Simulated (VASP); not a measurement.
# Electronic density of states of Pb

Lead (Pb), cubic, space group Fm3̄m (No. 225), a = 5.054 Å. A PBE calculation by VASP (10 × 10 × 10 k-points). The cell was relaxed with PBE. Zero is the Fermi level.

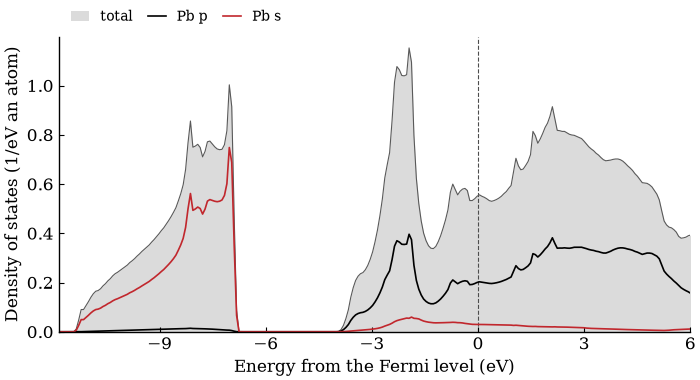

The density of states at the Fermi level is 0.56 per eV and atom. Free of electron–phonon enhancement, the electronic heat capacity that goes with it has γ = 1.3 mJ/(mol K²). The filled states reach without a break from zero down to about −3.9 eV and hold 2 electrons an atom. Below them, between −11.4 and −6.8 eV, lie states for 2 electrons: mostly Pb s (about 65 %). The run's other 10 electrons an atom lie deeper. Shares are parts of the total, and like the curves by orbital they count only what lies inside spheres round the atoms. No spin–orbit coupling is included, which for Pb changes the states noticeably.

Measured cost: 3 s on 2 MPI ranks of Intel Xeon 6975P-C (Granite Rapids), shared host (VASP, SCF and DOS, PBE, Pb, 1 atom, k-mesh 10×10×10, cutoff 400 eV).
